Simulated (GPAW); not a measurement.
# Band structure of Li₂Se with and without spin–orbit coupling

Li₂Se, cubic, space group Fm3̄m (No. 225), with a = 6.005 Å. Bands by PBE in GPAW; spin–orbit coupling was added to the finished states, not iterated to self-consistency. Each panel has its zero at its own valence-band top.

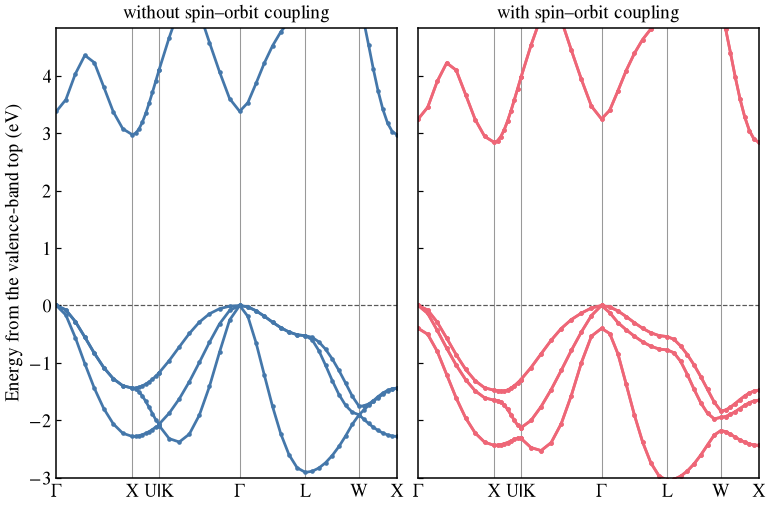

With spin–orbit coupling the gap on this path goes from 2.97 to 2.84 eV. The valence-band top, at Γ, is threefold degenerate without the coupling and splits by 0.40 eV with it.

Values given without a source come from calculations.

Wall times in the study that this comes from, which may hold more runs than are used here (GPAW, PBE, Li2Se, 3 atoms, cutoff 600 eV), all on 4 MPI ranks of Arm Neoverse V2, shared host:

| run | k-mesh | wall time |
| --- | --- | --- |
| SCF | 8×8×8 | 4.5 s |
| bands | – | 5.1 s |

Each time is that of one step. Some steps read the files of earlier runs, which need not all be listed here.
